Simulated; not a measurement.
# Cu₂S: vibrational heat capacity

Cu₂S (space group Fm3̄m, No. 225), with a = 5.471 Å. The phonons behind the curve were computed with PBEsol by linear response on a 4 × 4 × 4 mesh of wavevectors, at the computed lattice constants.

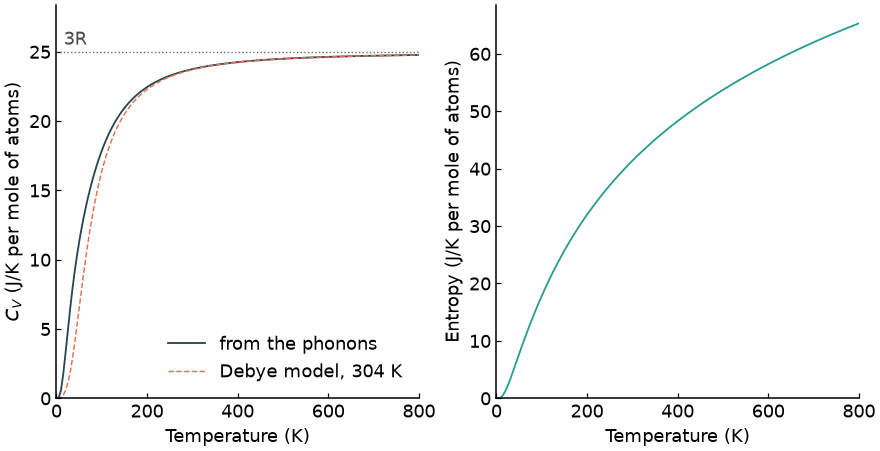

At 300 K the heat capacity is 23.7 J/K per mole of atoms, 95 % of the classical 3R = 24.9. Half of 3R is reached at 57 K and 90 % at 200 K. The highest phonon frequency is 313 cm⁻¹, which corresponds to 450 K: far below that temperature the stiffest modes are hardly excited. The dashed line is a Debye model with 304 K, taken from the second moment of the spectrum. It departs most near 40 K, where it is 5.2 J/K lower than the sum over the computed modes. The vibrational entropy at 300 K is 41.3 J/K per mole of atoms. The calculation is harmonic and at constant volume, so a measured heat capacity at constant pressure lies somewhat higher at high temperature.

The run says nothing on whether this crystal structure is the stable one.

Cost of the run (DFPT phonons, PBEsol, Cu2S, 3 atoms, k-mesh 16×16×16, cutoff 420 eV, q-mesh 4×4×4): 31 min of wall time on 4 threads of Arm Neoverse V2, shared host.
